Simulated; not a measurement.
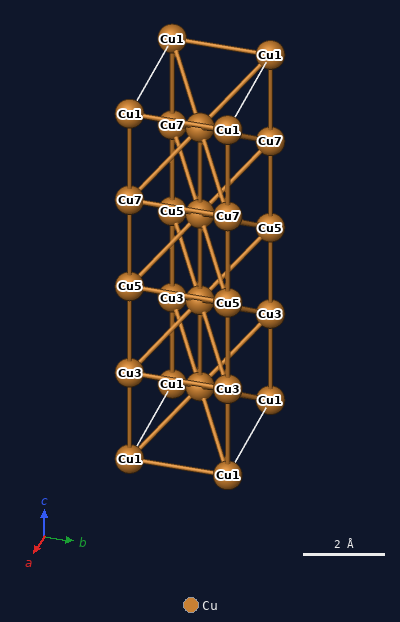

**Figure 1.** The structure as given in the input (ball-and-stick view of the cell of the calculation, seen at an oblique angle; atoms are numbered from 1 in the order of the input). An atom can appear more than once, as a periodic image.

**Cu: single-point calculation**

- system: Cu (8 atoms in the cell)
- method: DFT, PBEsol, plane waves, PAW, no spin polarisation

The structure derives from an entry of the Crystallography Open Database. Figures and captions count atoms from 1; the log counts them from 0 in places.

Input:
```yaml
crystal:
  lattice:
    - [3.615, 0.0, 0.0]
    - [0.0, 1.8075, -1.8075]
    - [0.0, 7.23, 7.23]
  atoms:
    - { symbol: Cu, position: [0.0, 0.0, 0.0] }
    - { symbol: Cu, position: [0.5, 0.5, 0.125] }
    - { symbol: Cu, position: [0.0, 0.0, 0.25] }
    - { symbol: Cu, position: [0.5, 0.5, 0.375] }
    - { symbol: Cu, position: [0.0, 0.0, 0.5] }
    - { symbol: Cu, position: [0.5, 0.5, 0.625] }
    - { symbol: Cu, position: [0.0, 0.0, 0.75] }
    - { symbol: Cu, position: [0.5, 0.5, 0.875] }
basis:
  ecutwfc: 420
kpoints:
  mp_grid: { grid: [13, 18, 5] }
hamiltonian:
  xc: pbesol
scf:
  occupations: { method: gaussian, width: 0.15 }
  lower_state_search: standard
output:
  forces: true
  eigenvalues: true
  stress: true
```

Command:
```bash
dft run input.yaml --threads 2 --pin off --max-ram 5120MiB --backend cpu --events-out ev --progress --plain --runs-dir out
```

Log:
```
Engine: dft, x86_64-unknown-linux-gnu
Pseudopotentials: kind: paw
Pseudopotential: Cu, paw, valence charge 19, recommended cutoff 420 eV (normal), Cu.paw
Functional definition: PBEsol
  exchange = pbesol_x
  correlation = pbesol_c
Crystal: 8 atoms, lattice volume = 94.483 Å³
Basis set: ecut = 420 eV, 1839 PW (Γ), exchange–correlation on 50×36×144 points (8 copies of the dense FFT grid, shifted against one another)
Bands: 92, of which v1, the nominal top of the filled ones, is band 76 counted from 1 (75 counted from 0)
Symmetry: 64 space group operations
Space group: Fm-3m (ITA 225), of the structure as read, at distance tolerance 4.6e-5 Å
k-points: 210 of 1170
Non-local potential: Cu, projectors of the file, l = 0: 3, l = 1: 2, l = 2: 3, l = 3: 1
PAW form: soft (Blöchl's): semilocal exchange-correlation on the pseudo side does not see the compensation charge
PAW frozen core: Cu, regenerated for the run's functional, and the local potential with it (the file was generated under x = pbe(κ = 0.804, μ = 0.2195149727645171), c = pbe(β = 0.06672455060314922))
PAW one-centre angular grid: Cu, 590 points (default); XC on 64 Gauss nodes
Initial density: superposition of atomic densities (neutral atoms: chi_scale 0, normalization atom), corrected by the library's trained network
Initial wavefunctions: pseudopotential atomic-orbital guess
Functional: x = pbesol(κ = 0.804, μ = 0.12345679012345678), c = pbesol(β = 0.046)
SCF iter   1: F=—  HF=-52710.162250 eV  |F-HF|=—  |Δ(HF+E_count)|=         —  Δρ=2.08e-2  dr2=2.14e-1  ethr=1.77e-3  ⟨swp⟩=4.9  Hψ=61190  notcnv=0  defer=599
preconditioner: auto → Kerker (q_TF=auto, 2.953 Å⁻¹)  [metal: Δε(μ)=0.023 eV  Ē_g=10.410 eV  σ=0.150 eV  W_gap=0.09  n_scr=32 (ndim 8)  ℏωp=35.8 eV  f_vac=0.000  D(μ)=2.65/eV (n_scr^D=16)]
SCF iter   2: F=—  HF=-52710.115470 eV  |F-HF|=—  |Δ(HF+E_count)|=   4.68e-2  Δρ=2.32e-3  dr2=3.40e-3  ethr=1.41e-4  ⟨swp⟩=2.0  Hψ=31684  notcnv=0  defer=1842
SCF iter   3: F=—  HF=-52710.113784 eV  |F-HF|=—  |Δ(HF+E_count)|=   1.69e-3  Δρ=2.22e-3  dr2=3.18e-3  ethr=2.23e-6  ⟨swp⟩=2.9  Hψ=30210  notcnv=0  defer=1842
SCF iter   4: F=—  HF=-52710.112593 eV  |F-HF|=—  |Δ(HF+E_count)|=   1.19e-3  Δρ=2.15e-4  dr2=2.10e-5  ethr=2.09e-6  ⟨swp⟩=2.1  Hψ=23167  notcnv=0  defer=1842
SCF iter   5: F=—  HF=-52710.112662 eV  |F-HF|=—  |Δ(HF+E_count)|=   6.92e-5  Δρ=4.67e-5  dr2=1.34e-6  ethr=1.38e-8  ⟨swp⟩=2.1  Hψ=33612  notcnv=0  defer=1842
SCF iter   6: F=—  HF=-52710.112648 eV  |F-HF|=—  |Δ(HF+E_count)|=   1.42e-5  Δρ=1.37e-5  dr2=1.57e-7  ethr=6.58e-11  ⟨swp⟩=8.6  Hψ=93902  notcnv=0
SCF iter   7: F=-52710.112648 eV  HF=-52710.112648 eV  |F-HF|=1.60e-10  |Δ(HF+E_count)|=   3.70e-8  Δρ=1.61e-6  dr2=1.88e-9  ethr=6.58e-11  ⟨swp⟩=3.6  Hψ=53463  notcnv=0
SCF 1 converged in 7 iterations: F = -52710.112648 eV  dr2 = 1.88e-9
  greatest PAW one-centre occupation: 1.000 electrons in one spin orbital (limit 2), on the Cu atom at site 7 (counted from 0), in its partial waves of l = 0
```

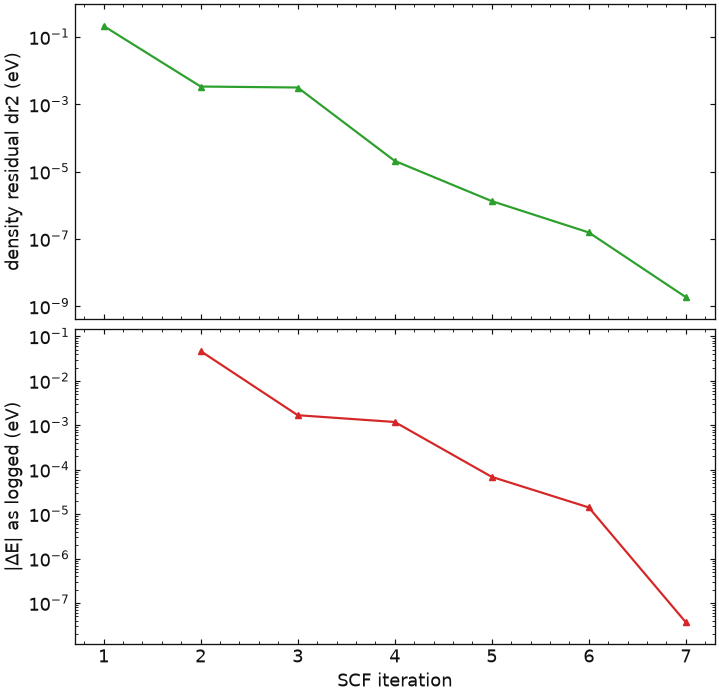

**Figure 2.** Convergence of the self-consistent field: density residual dr2 and size of the energy change against the SCF iteration. The residual falls at every step.

```
SCF converged after 7 iterations
Free energy (F): -52710.112648 eV
Harris-Foulkes:  -52710.112648 eV  (|F-HF|=1.60e-10)
Internal energy: -52710.083489 eV  (E = F + TS)
E sigma→0 (E₀):  -52710.098069 eV
Entropy (-TS):   -0.029158 eV (-3.645 meV/atom)
Fermi energy:    16.583206 eV
--- Per-component energies (eV) ---
  E_band       = -2889.689965
  E_kinetic    = 2400.376448
  E_local      = -32396.243028  (includes V_loc(G=0)·N_el)
  E_nonlocal   = 3132.277128
  E_hartree    = 14246.033906
  E_xc         = -711.858508
  E_vxc        = -922.645928  (∫ρ·V_xc dr)
  E_paw        = -13010.691630  (= ΣΔE_a)
  E_vpaw       = -3595.524888  (= ΣTr[D̂ρ^β])
  E_aug_tail   = 0.002150  (compensation charges beyond the density's cutoff)
  E_ewald      = -26371.629571
  E_core_change = 1.649618  (= ΣΔE_core)
  E_smearing   = -0.029158  (= −TS)
  E_closure    = -0.000000  (closes the sum)
  Σ components = -52710.112648   (vs F -52710.112648, Δ=0.00e0)
--- Forces (eV/Å), atoms counted from 1 ---
  atom   1  Cu     0.00000000     0.00000000     0.00000000
  atom   2  Cu     0.00000000     0.00000000     0.00000000
  atom   3  Cu     0.00000000     0.00000000     0.00000000
  atom   4  Cu     0.00000000     0.00000000     0.00000000
  atom   5  Cu     0.00000000     0.00000000    -0.00000000
  atom   6  Cu     0.00000000    -0.00000000     0.00000000
  atom   7  Cu     0.00000000    -0.00000000    -0.00000000
  atom   8  Cu     0.00000000     0.00000000     0.00000000
  max |Σ_I F_I| component: 2.54e-27 eV/Å
--- Stress (GPa, compression-positive) ---
       -6.677216      -0.000000       0.000000
       -0.000000      -6.368251      -0.067629
        0.000000      -0.067629      -6.368251
  P = ⅓ Tr σ = -6.4712 GPa (-64.712 kbar)
--- Band table (eV; the first three rows and the last of 210) ---
  k-point 0: bands = ["-95.6702", "-95.6651", "-95.6651", "-95.6562", "-95.6562", "-95.6520", "-95.6520", "-95.6516", "-53.2371", "-53.2195", "-53.2195", "-53.2110", "-53.2110", "-53.1971", "-53.1971", "-53.1803", "-53.1803", "-53.1746", "-53.1734", "-53.1677", "-53.1677", "-53.1651", "-53.1651", "-53.1481", "-53.1481", "-53.1463", "-53.1463", "-53.1356", "-53.1356", "-53.1337", "-53.1329", "-53.1317", "7.1370", "8.6048", "8.6048", "11.6952", "11.8294", "11.8294", "12.1645", "12.2847", "12.2847", "12.5159", "12.5159", "13.0611", "13.0611", "13.2775", "13.2775", "13.2860", "13.2860", "13.5786", "13.5793", "13.5803", "13.7565", "13.7565", "13.8291", "13.8291", "13.8343", "13.8343", "14.0913", "14.0913", "14.2130", "14.2130", "14.4157", "14.4157", "14.4226", "14.4234", "14.5580", "14.5580", "14.5934", "14.5934", "14.9414", "14.9414", "14.9837", "15.1403", "15.1410", "16.2915", "16.2915", "17.9911", "20.8615", "20.8615", "22.2688", "22.2688", "23.6706", "24.3730", "24.3730", "26.2419", "26.2419", "27.4244", "27.4244", "29.5600", "29.5601", "31.6318"]
  k-point 1: bands = ["-95.6699", "-95.6667", "-95.6633", "-95.6578", "-95.6549", "-95.6524", "-95.6518", "-95.6516", "-53.2364", "-53.2255", "-53.2129", "-53.2125", "-53.2064", "-53.2035", "-53.1904", "-53.1886", "-53.1790", "-53.1758", "-53.1731", "-53.1724", "-53.1679", "-53.1619", "-53.1567", "-53.1517", "-53.1515", "-53.1450", "-53.1418", "-53.1374", "-53.1346", "-53.1342", "-53.1341", "-53.1319", "7.1979", "8.0905", "9.2077", "11.2512", "11.7241", "12.1028", "12.1815", "12.2461", "12.4087", "12.4576", "12.6198", "13.0477", "13.1070", "13.1173", "13.1994", "13.3749", "13.4312", "13.5640", "13.5772", "13.5902", "13.5947", "13.7322", "13.7372", "13.7464", "13.9359", "14.0715", "14.1234", "14.1389", "14.1547", "14.2752", "14.2915", "14.4125", "14.4236", "14.4299", "14.4958", "14.5371", "14.6868", "14.7543", "14.8570", "14.9622", "15.0121", "15.0326", "15.1328", "15.7094", "17.0881", "18.1612", "20.0065", "20.7438", "21.7971", "23.6920", "23.7671", "24.2496", "24.7204", "25.0302", "26.5322", "27.5185", "28.4645", "28.8493", "29.6477", "30.9123"]
  k-point 2: bands = ["-95.6693", "-95.6682", "-95.6614", "-95.6595", "-95.6538", "-95.6530", "-95.6517", "-95.6517", "-53.2341", "-53.2305", "-53.2120", "-53.2087", "-53.2049", "-53.1991", "-53.1968", "-53.1898", "-53.1842", "-53.1791", "-53.1720", "-53.1702", "-53.1648", "-53.1585", "-53.1579", "-53.1550", "-53.1470", "-53.1421", "-53.1396", "-53.1394", "-53.1383", "-53.1357", "-53.1331", "-53.1323", "7.3797", "7.6791", "9.8768", "10.5763", "11.8079", "11.9384", "12.2312", "12.3096", "12.4791", "12.5451", "12.7515", "12.9267", "13.0714", "13.1247", "13.2207", "13.3737", "13.4564", "13.5217", "13.5624", "13.6224", "13.6345", "13.6650", "13.6751", "13.6886", "14.0482", "14.0781", "14.1075", "14.1679", "14.2137", "14.3125", "14.3337", "14.3814", "14.4292", "14.4464", "14.4479", "14.6528", "14.7602", "14.7694", "14.8047", "14.9000", "14.9831", "15.0680", "15.1084", "15.2910", "18.1143", "18.6118", "19.2469", "19.3456", "22.8060", "23.7576", "23.8660", "23.8846", "25.1887", "25.6681", "25.7890", "27.3521", "28.8601", "29.6481", "29.9081", "30.2644"]
  k-point 209: bands = ["-95.6558", "-95.6558", "-95.6553", "-95.6553", "-95.6526", "-95.6526", "-95.6521", "-95.6521", "-53.2384", "-53.2384", "-53.2354", "-53.2354", "-53.2158", "-53.2158", "-53.2111", "-53.2111", "-53.1992", "-53.1992", "-53.1936", "-53.1936", "-53.1710", "-53.1710", "-53.1668", "-53.1668", "-53.1610", "-53.1610", "-53.1548", "-53.1548", "-53.1530", "-53.1530", "-53.1511", "-53.1511", "11.6285", "11.6285", "11.7997", "11.7997", "12.5171", "12.5171", "12.6061", "12.6061", "12.7280", "12.7280", "12.8514", "12.8514", "13.1886", "13.1886", "13.2437", "13.2437", "13.3243", "13.3243", "13.4469", "13.4469", "13.6399", "13.6399", "13.7434", "13.7434", "13.9414", "13.9414", "14.2692", "14.2692", "14.3173", "14.3173", "14.3753", "14.3753", "14.9769", "14.9769", "14.9823", "14.9823", "14.9912", "14.9912", "15.0497", "15.0497", "16.4534", "16.4534", "17.1086", "17.1086", "20.2688", "20.2688", "20.4348", "20.4348", "20.5267", "20.5267", "21.1096", "21.1096", "21.6384", "21.6384", "22.2095", "22.2095", "26.3047", "26.3047", "26.9995", "26.9995"]
```

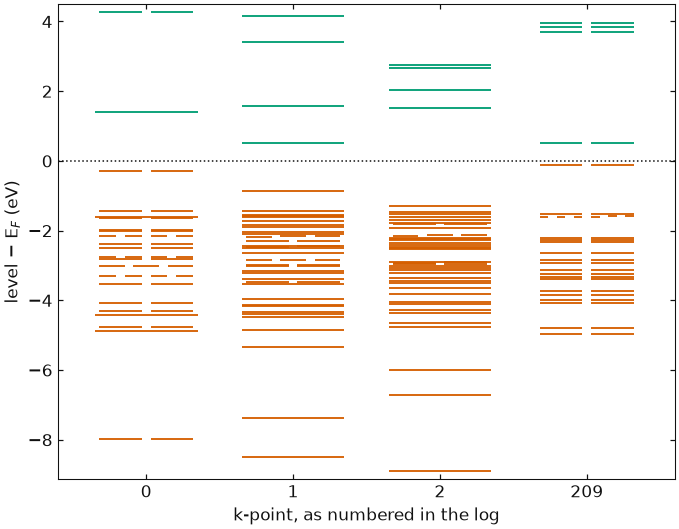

**Figure 3.** Kohn–Sham levels near the Fermi level (dotted) at the few k-points that the log prints; levels within 0.02 eV of each other stand side by side. The system is metallic on the full mesh.

Summary:

```json
{"quantity": "outcome", "value": "converged"}
{"quantity": "space group (tolerance 0.01 Å)", "value": "Fm-3m (225)"}
{"quantity": "electrons treated", "value": "152"}
{"quantity": "free energy", "value": "−52710.1126 eV"}
{"quantity": "Fermi energy", "value": "16.583 eV"}
{"quantity": "gap on the k-point mesh", "value": "none (metallic)"}
{"quantity": "pressure", "value": "−6.47 GPa"}
{"quantity": "largest force (length of the vector)", "value": "under 0.001 eV/Å"}
{"quantity": "hardware", "value": "2 threads of Intel Xeon @ 2.50GHz (Skylake/Cascade Lake), 192 GiB of memory available, shared host"}
{"quantity": "wall time", "value": "53 s (CPU time 1.7 min)"}
{"quantity": "peak memory", "value": "1.4 GiB"}
```

Remarks:

Settings chosen away from the usual ones: scf.lower_state_search set to standard. The cell is under a tension of 6.5 GPa at this level, so it is not at its equilibrium volume.
